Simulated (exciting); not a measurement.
# Electron–core-hole interaction in the Zr L₃ spectrum of Ba2ZrO4

How far do the exchange and direct terms reshape the Zr L₃ edge of Ba2ZrO4?

Program: exciting sodium. Level of theory: X-ray absorption, core-level Bethe-Salpeter equation, exchange and statically screened direct term, Tamm-Dancoff, all-electron LAPW+lo LDA. Results are calculated unless marked as measured.

### Step 1. The starting structure

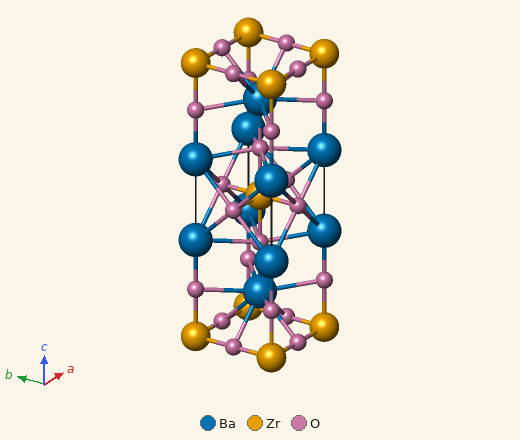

The cell as given, from a free direction (barium blue, zirconium orange, oxygen pink). This picture shows the conventional cell, with its axes. Some periodic images of atoms are drawn too.

As a file:

```xyz
7
Lattice="-2.1023 2.1023 6.7935 2.1023 -2.1023 6.7935 2.1023 2.1023 -6.7935" Properties=species:S:1:pos:R:3 pbc="T T T"
Ba    0.0000    0.0000    8.7989
Ba    0.0000    0.0000    4.7881
Zr    0.0000    0.0000    0.0000
O     2.1023    0.0000    0.0000
O     0.0000    2.1023    0.0000
O     0.0000    0.0000   11.2500
O     0.0000    0.0000    2.3370
```

Differences between curves are given as r.m.s. difference over r.m.s. height.

### Step 2. The self-consistent potential

The species files are the program's own, with muffin-tin radii set in the input.

Contents of input.xml:

```
<input>
  <title>Ba2ZrO4</title>
  <structure speciespath="." autormt="false" epslat="1.0e-5">
    <crystal>
      <basevect>-3.9726767448 3.9726767448 12.8378544253</basevect>
      <basevect>3.9726767448 -3.9726767448 12.8378544253</basevect>
      <basevect>3.9726767448 3.9726767448 -12.8378544253</basevect>
    </crystal>
    <species speciesfile="Ba.xml" rmt="2.457">
      <atom coord="0.6476000000 0.6476000000 0.0000000000"/>
      <atom coord="0.3524000000 0.3524000000 0.0000000000"/>
    </species>
    <species speciesfile="Zr.xml" rmt="2.234">
      <atom coord="0.0000000000 0.0000000000 0.0000000000"/>
    </species>
    <species speciesfile="O.xml" rmt="1.620">
      <atom coord="0.0000000000 0.5000000000 0.5000000000"/>
      <atom coord="0.5000000000 0.0000000000 0.5000000000"/>
      <atom coord="0.8280000000 0.8280000000 0.0000000000"/>
      <atom coord="0.1720000000 0.1720000000 0.0000000000"/>
    </species>
  </structure>
  <groundstate do="fromscratch" xctype="LDA_PW" ngridk="3 3 4" rgkmax="6.5" gmaxvr="14" nempty="8" swidth="0.001" maxscl="100" epsengy="1e-5"/>
</input>
```

Launch:

```bash
$ OMP_NUM_THREADS=1 mpirun -n 4 exciting
```

Numbers of over 12 decimals in the logs are rounded to 6 here.

What it wrote:

```text
EXCITING SODIUM started
********************************************************************************
* Ground-state run starting from atomic densities                              *
********************************************************************************
+ Starting initialization                                                      +
[... lattice and species ...]
 Spin treatment                             :    spin-unpolarised
 Number of Bravais lattice symmetries       :      16
[...]
+ Self-consistent loop stopped                                                 +
 STATE.OUT is written
********************************************************************************
* Groundstate module stopped                                                   *
********************************************************************************
 Total time spent (seconds)                 :       259.70
- CAUTION! Warnings have been written in file WARNING.OUT !                    -
| EXCITING SODIUM stopped                                                      =
[key lines of the parts left out:]
Total energy                               :    -20161.33644365
Fermi energy                               :         0.26412606
```

Wall time 4.3 min (4 MPI ranks of Arm Neoverse N1, shared host).

The warnings file holds hints only, no warning.

The mesh shows a gap of 2.59 eV. Core levels (Dirac, from the valence top):

```tsv
atom	level	energy (eV)
Zr	2s1/2	-2458.5
Zr	2p1/2	-2251.7
Zr	2p3/2	-2166.0
Zr	3s1/2	-396.6
Zr	3p1/2	-319.5
Zr	3p3/2	-305.8
Zr	3d3/2	-169.5
Zr	3d5/2	-167.0
```

### Step 3. A richer basis for the empty states

Each species file gets more local orbitals, built from u and its energy derivative at 0.15 Ha and u at 0.9 Ha.

input.xml is that of step 2.

Contents of SPECIES.xml, added lines:

```
<lo l="L">  <!-- L = 0, 1, 2, and 3 from Cs on -->
  <wf matchingOrder="0" trialEnergy="0.1500" searchE="false"/>
  <wf matchingOrder="1" trialEnergy="0.1500" searchE="false"/>
  <wf matchingOrder="0" trialEnergy="0.9000" searchE="false"/>
</lo>
```

Launch:

```bash
$ OMP_NUM_THREADS=1 mpirun -n 4 exciting
```

What it wrote:

```text
EXCITING SODIUM started
********************************************************************************
* Ground-state run starting from atomic densities                              *
********************************************************************************
+ Starting initialization                                                      +
[... lattice and species ...]
 Spin treatment                             :    spin-unpolarised
 Number of Bravais lattice symmetries       :      16
[...]
+ Self-consistent loop stopped                                                 +
 STATE.OUT is written
********************************************************************************
* Groundstate module stopped                                                   *
********************************************************************************
 Total time spent (seconds)                 :       250.20
- CAUTION! Warnings have been written in file WARNING.OUT !                    -
| EXCITING SODIUM stopped                                                      =
[key lines of the parts left out:]
Total energy                               :    -20161.33810781
Fermi energy                               :         0.26451072
```

Wall time 4.2 min (4 MPI ranks).

Against the first ground state the total energy moves by -6 meV an atom and the gap by 0.00 eV.

### Step 4. Screening, kernels and BSE for Zr atom 3

The absorber has 4 O at 2.10 Å and 2 O at 2.34 Å (distorted octahedral, site symmetry 4/mmm).

Edit input.xml of step 3 so:

```diff
@@ -22,3 +22,19 @@
   </structure>
-  <groundstate do="fromscratch" xctype="LDA_PW" ngridk="3 3 4" rgkmax="6.5" gmaxvr="14" nempty="8" swidth="0.001" maxscl="100" epsengy="1e-5"/>
+  <groundstate do="skip" xctype="LDA_PW" ngridk="3 3 4" rgkmax="6.5" gmaxvr="14" nempty="8" swidth="0.001" maxscl="100" epsengy="1e-5"/>
+  <xs xstype="BSE" ngridk="2 2 3" ngridq="2 2 3" vkloff="0.097 0.273 0.493" rgkmax="6.5" nempty="74" gqmax="3" lmaxapwwf="5" lmaxemat="3" broad="0.02903" tevout="true">
+    <energywindow intv="79.251 80.868" points="439"/>
+    <screening screentype="full" nempty="103"/>
+    <BSE xas="true" xasspecies="2" xasatom="1" xasedge="L3" bsetype="singlet" nstlxas="1 70"/>
+    <qpointset>
+      <qpoint>0 0 0</qpoint>
+    </qpointset>
+    <plan>
+      <doonly task="xsgeneigvec"/>
+      <doonly task="writepmatxs"/>
+      <doonly task="scrgeneigvec"/>
+      <doonly task="scrwritepmat"/>
+      <doonly task="screen"/>
+      <doonly task="scrcoulint"/>
+    </plan>
+  </xs>
 </input>
```

Contents of input.xml for the exchange start (cutoff and plan only):

```
  gqmax="2"
  <plan>
    <doonly task="exccoulint"/>
  </plan>
```

Contents of input.xml for the last start (plan only):

```
  <plan>
    <doonly task="bse"/>
  </plan>
```

Launch:

```bash
$ OMP_NUM_THREADS=1 mpirun -n 4 exciting
$ OMP_NUM_THREADS=1 mpirun -n 4 exciting
$ OMP_NUM_THREADS=4 exciting
```

What it wrote:

```text
| EXCITING SODIUM started for task xsgeneigvec ( 301)                          =
One-shot GS runs for BSE calculations
One-shot GS runs for k+qmt/2 grids
Info(xsgeneigvec): Generating eigenvectors for Q-point      1
Info(xsgeneigvec): Generation of eigenvectors finished
| EXCITING SODIUM started for task writepmatxs ( 320)                          =
Info(writepmatxs): Momentum matrix elements finished
| EXCITING SODIUM started for task scrgeneigvec ( 401)                         =
One-shot GS runs for BSE calculations
One-shot GS runs for k+qmt/2 grids
[...]
Info(setup_bse_block): Setting up RR part of hamiltonian
Info(setup_bse_block): Singlet spin state
Info(bse): Diagonalizing RR Hamiltonian (TDA)
Info(bse): Invoking Lapack routine ZHEEVR
      3360 eigen solutions found in the interval:
         i1=       1 i2=    3360
Info(bse): Writing excition energies and oscillator strengths to text file.
Info(makespectrum_dist): Making spectrum using formula for coupling with time reversed AR basis.
Info(makespectrum_dist): Using formalism for vanishing momentum transfer.
Info(writederived): Writing quantities derived from the macroscopic dielectric function.
Info(bselauncher): Spectrum finished for iqmt=  1
Info(bselauncher): All done for BSE type singlet
```

The job ended after 28 min (4 MPI ranks).

Wall time by task: xsgeneigvec 23 s, writepmatxs 13 s, scrgeneigvec 20 s, scrwritepmat 10 s, screen 8.3 min, scrcoulint 8.5 min, exccoulint 9.4 min, bse 31 s.

The Zr L₃ spectrum of Zr atom 3 (energy from the Kohn–Sham onset, core level to the lowest empty state found on the meshes used, 2168.53 eV; the ground-state mesh sets it, and the shifted mesh has its lowest transition 0.34 eV above it; Im ε scaled to the maximum of the singlet run; cut below the end of the band set):

```tsv
E (eV)	isotropic	ε ⊥ c	ε ∥ c
-8.0	0.03	0.03	0.03
-7.0	0.04	0.04	0.04
-6.0	0.05	0.05	0.06
-5.0	0.09	0.09	0.10
-4.0	0.20	0.20	0.21
-3.0	0.61	0.60	0.65
-2.0	0.85	0.86	0.85
-1.0	0.41	0.39	0.45
0.0	0.60	0.53	0.74
1.0	0.60	0.71	0.38
2.0	0.26	0.31	0.18
3.0	0.15	0.16	0.13
4.0	0.12	0.12	0.11
5.0	0.11	0.11	0.09
6.0	0.08	0.09	0.08
7.0	0.07	0.07	0.07
8.0	0.06	0.05	0.06
9.0	0.05	0.04	0.06
10.0	0.06	0.05	0.08
11.0	0.06	0.05	0.08
12.0	0.06	0.05	0.07
13.0	0.07	0.07	0.08
14.0	0.09	0.09	0.10
15.0	0.09	0.09	0.09
16.0	0.08	0.08	0.08
17.0	0.08	0.08	0.08
18.0	0.08	0.08	0.08
19.0	0.07	0.07	0.07
20.0	0.06	0.06	0.06
21.0	0.05	0.05	0.05
22.0	0.05	0.05	0.06
23.0	0.06	0.06	0.06
24.0	0.06	0.06	0.06
```

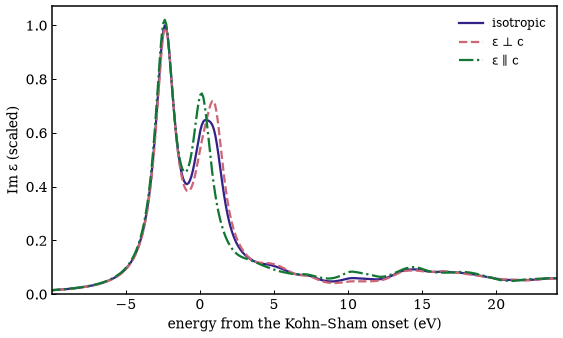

The Zr L₃ edge of Zr atom 3.

Maxima (height): -2.4 eV (1.00) and 0.4 eV (0.65).

The Hamiltonian has 3360 rows. The lowest groups of eigenvalues and the brightest ones, on the scale above (the program counts from the shifted mesh's onset, 0.34 eV higher). Core spinors bring spin-forbidden partners, so dark means forbidden by spin or by symmetry, and the shifted mesh splits states that symmetry would keep together:

```tsv
energy (eV)	states within 10 meV	relative strength
-2.403	2	1.00
-2.390	4	0.74
-2.369	2	0.36
-2.295	2	0.60
-2.280	2	0.27
-0.136	4	0.0026
0.121	2	0.73
0.983	4	0.47
1.006	4	0.42
```

### Step 5. Independent particles

Edit input.xml of step 4 so:

```diff
@@ -26,3 +26,3 @@
     <screening screentype="full" nempty="103"/>
-    <BSE xas="true" xasspecies="2" xasatom="1" xasedge="L3" bsetype="singlet" nstlxas="1 70"/>
+    <BSE xas="true" xasspecies="2" xasatom="1" xasedge="L3" bsetype="IP" nstlxas="1 70"/>
     <qpointset>
@@ -31,8 +31,3 @@
     <plan>
-      <doonly task="xsgeneigvec"/>
-      <doonly task="writepmatxs"/>
-      <doonly task="scrgeneigvec"/>
-      <doonly task="scrwritepmat"/>
-      <doonly task="screen"/>
-      <doonly task="scrcoulint"/>
+      <doonly task="bse"/>
     </plan>
```

Launch:

```bash
$ OMP_NUM_THREADS=4 exciting
```

What it wrote:

```text
| EXCITING SODIUM started for task bse ( 445)                                  =
Info(bselauncher): Init time:    2.094932
Info(bselauncher): Setting up and diagonalizing BSE Hamiltonian.
Info(bselauncher): Using momentum transfer vectors from list :   1 to  1
Info(bselauncher): Distributing qmt-points over   1 processes.
Info(bselauncher): BSE type: IP
Info(bselauncher): Momentum transfer list index: iqmt=  1
Info(bselauncher): Momentum transfer: vqmtl=   0.000   0.000   0.000
Info(bse): Inspecting occupations...
Info(setranges_modxs): Number of non-reduced k-points:       12
[...]
highest unoccupied state: 108
  Opening gap with a scissor of:      0.000/H      0.000/eV
Info(select_transitions): Number of participating transitions:    3360
Info(bse): Selecting transitions...
Info(bse):bsegap (eV):  2168.867065
Info(bse): IP requested, nothing much to do
Info(bse): Writing excition energies and oscillator strengths to text file.
Info(makespectrum_dist): Making spectrum using formula for coupling with time reversed AR basis.
Info(makespectrum_dist): Using formalism for vanishing momentum transfer.
Info(writederived): Writing quantities derived from the macroscopic dielectric function.
Info(bselauncher): Spectrum finished for iqmt=  1
Info(bselauncher): All done for BSE type IP
```

Elapsed: 3 s, on 4 threads.

Maxima (height): 2.0 eV (0.52), 4.4 eV (0.46) and 18.7 eV (0.12). Against the singlet run the r.m.s. difference is 93 %. Moving the earlier curve by +4.3 eV leaves 35 %. The highest maximum lies at 2.0 eV (0.52), against -2.4 eV (1.00).

### Step 6. Exchange alone

Edit input.xml of step 5 so:

```diff
@@ -26,3 +26,3 @@
     <screening screentype="full" nempty="103"/>
-    <BSE xas="true" xasspecies="2" xasatom="1" xasedge="L3" bsetype="IP" nstlxas="1 70"/>
+    <BSE xas="true" xasspecies="2" xasatom="1" xasedge="L3" bsetype="RPA" nstlxas="1 70"/>
     <qpointset>
```

Launch:

```bash
$ OMP_NUM_THREADS=4 exciting
```

What it wrote:

```text
| EXCITING SODIUM started for task bse ( 445)                                  =
Info(bselauncher): Init time:    2.088847
Info(bselauncher): Setting up and diagonalizing BSE Hamiltonian.
Info(bselauncher): Using momentum transfer vectors from list :   1 to  1
Info(bselauncher): Distributing qmt-points over   1 processes.
Info(bselauncher): BSE type: RPA
Info(bselauncher): Momentum transfer list index: iqmt=  1
Info(bselauncher): Momentum transfer: vqmtl=   0.000   0.000   0.000
Info(bse): Inspecting occupations...
Info(setranges_modxs): Number of non-reduced k-points:       12
[...]
Info(setup_bse_block): Setting up RR part of hamiltonian
Info(setup_bse_block): Using RPA approximation
Info(bse): Diagonalizing RR Hamiltonian (TDA)
Info(bse): Invoking Lapack routine ZHEEVR
      3360 eigen solutions found in the interval:
         i1=       1 i2=    3360
Info(bse): Writing excition energies and oscillator strengths to text file.
Info(makespectrum_dist): Making spectrum using formula for coupling with time reversed AR basis.
Info(makespectrum_dist): Using formalism for vanishing momentum transfer.
Info(writederived): Writing quantities derived from the macroscopic dielectric function.
Info(bselauncher): Spectrum finished for iqmt=  1
Info(bselauncher): All done for BSE type RPA
```

It took 32 s on 4 threads.

Maxima (height): 2.0 eV (0.52), 4.4 eV (0.46) and 18.7 eV (0.12). The spectrum is that of the independent-particle run within 1 %.

### Step 7. Local-field cutoff

Changed against the first singlet run: cutoff of the screened term (bohr⁻¹) from 3 to 2.

Edit input.xml of step 6 so:

```diff
@@ -23,6 +23,6 @@
   <groundstate do="skip" xctype="LDA_PW" ngridk="3 3 4" rgkmax="6.5" gmaxvr="14" nempty="8" swidth="0.001" maxscl="100" epsengy="1e-5"/>
-  <xs xstype="BSE" ngridk="2 2 3" ngridq="2 2 3" vkloff="0.097 0.273 0.493" rgkmax="6.5" nempty="74" gqmax="3" lmaxapwwf="5" lmaxemat="3" broad="0.02903" tevout="true">
+  <xs xstype="BSE" ngridk="2 2 3" ngridq="2 2 3" vkloff="0.097 0.273 0.493" rgkmax="6.5" nempty="74" gqmax="2" lmaxapwwf="5" lmaxemat="3" broad="0.02903" tevout="true">
     <energywindow intv="79.251 80.868" points="439"/>
     <screening screentype="full" nempty="103"/>
-    <BSE xas="true" xasspecies="2" xasatom="1" xasedge="L3" bsetype="RPA" nstlxas="1 70"/>
+    <BSE xas="true" xasspecies="2" xasatom="1" xasedge="L3" bsetype="singlet" nstlxas="1 70"/>
     <qpointset>
@@ -31,3 +31,6 @@
     <plan>
-      <doonly task="bse"/>
+      <doonly task="xsgeneigvec"/>
+      <doonly task="screen"/>
+      <doonly task="scrcoulint"/>
+      <doonly task="exccoulint"/>
     </plan>
```

Contents of input.xml for the last start (plan only):

```
  <plan>
    <doonly task="bse"/>
  </plan>
```

Launch:

```bash
$ OMP_NUM_THREADS=1 mpirun -n 4 exciting
$ OMP_NUM_THREADS=4 exciting
```

What it wrote:

```text
| EXCITING SODIUM started for task xsgeneigvec ( 301)                          =
One-shot GS runs for BSE calculations
One-shot GS runs for k+qmt/2 grids
Info(xsgeneigvec): Generating eigenvectors for Q-point      1
Info(xsgeneigvec): Generation of eigenvectors finished
| EXCITING SODIUM started for task screen ( 430)                               =
Info(screenlauncher): Calculating screening for unshifted q-grid.
Info(screenlauncher): Number of q points:       6
Info(screenlauncher): lowest (partially)  unoccupied state:     39
[...]
Info(setup_bse_block): Setting up RR part of hamiltonian
Info(setup_bse_block): Singlet spin state
Info(bse): Diagonalizing RR Hamiltonian (TDA)
Info(bse): Invoking Lapack routine ZHEEVR
      3360 eigen solutions found in the interval:
         i1=       1 i2=    3360
Info(bse): Writing excition energies and oscillator strengths to text file.
Info(makespectrum_dist): Making spectrum using formula for coupling with time reversed AR basis.
Info(makespectrum_dist): Using formalism for vanishing momentum transfer.
Info(writederived): Writing quantities derived from the macroscopic dielectric function.
Info(bselauncher): Spectrum finished for iqmt=  1
Info(bselauncher): All done for BSE type singlet
```

Elapsed: 22 min, on 4 MPI ranks.

These settings are cheaper. Against the singlet run the r.m.s. difference is 16 %. Moving the earlier curve by -0.2 eV leaves 5 %. The highest maximum lies at -2.6 eV (1.00), against -2.4 eV (1.00). The first bright state moves from -2.40 to -2.66 eV. The kernels miss the short-range part of the Coulomb interaction, its components above their cutoff.

```tsv
E (eV)	first run	this run
-8.0	0.03	0.03
-7.0	0.04	0.04
-6.0	0.05	0.06
-5.0	0.09	0.11
-4.0	0.20	0.26
-3.0	0.61	0.81
-2.0	0.85	0.67
-1.0	0.41	0.38
0.0	0.60	0.60
1.0	0.60	0.56
2.0	0.26	0.24
3.0	0.15	0.14
4.0	0.12	0.11
5.0	0.11	0.10
6.0	0.08	0.08
7.0	0.07	0.07
8.0	0.06	0.06
9.0	0.05	0.05
10.0	0.06	0.06
11.0	0.06	0.06
12.0	0.06	0.05
13.0	0.07	0.06
14.0	0.09	0.08
15.0	0.09	0.08
16.0	0.08	0.08
17.0	0.08	0.08
18.0	0.08	0.08
19.0	0.07	0.07
20.0	0.06	0.06
21.0	0.05	0.06
22.0	0.05	0.06
23.0	0.06	0.06
24.0	0.06	0.06
```

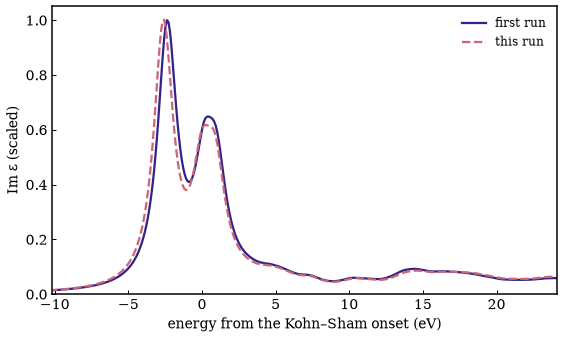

This run beside the first singlet run.

[end of part 1 of 2]

[Banner, clock and machine lines of the logs are left out without a mark of their own.]

[Logs are printed without paths, hosts, clocks, repeated set-up lines and the standing remarks that a program may print on its own settings, such as how far it seeks lower states.]

[Hosts, paths, dates, database ids (printed as entryN), source tags and the programs' standing remarks are cut or masked in the printed files.]
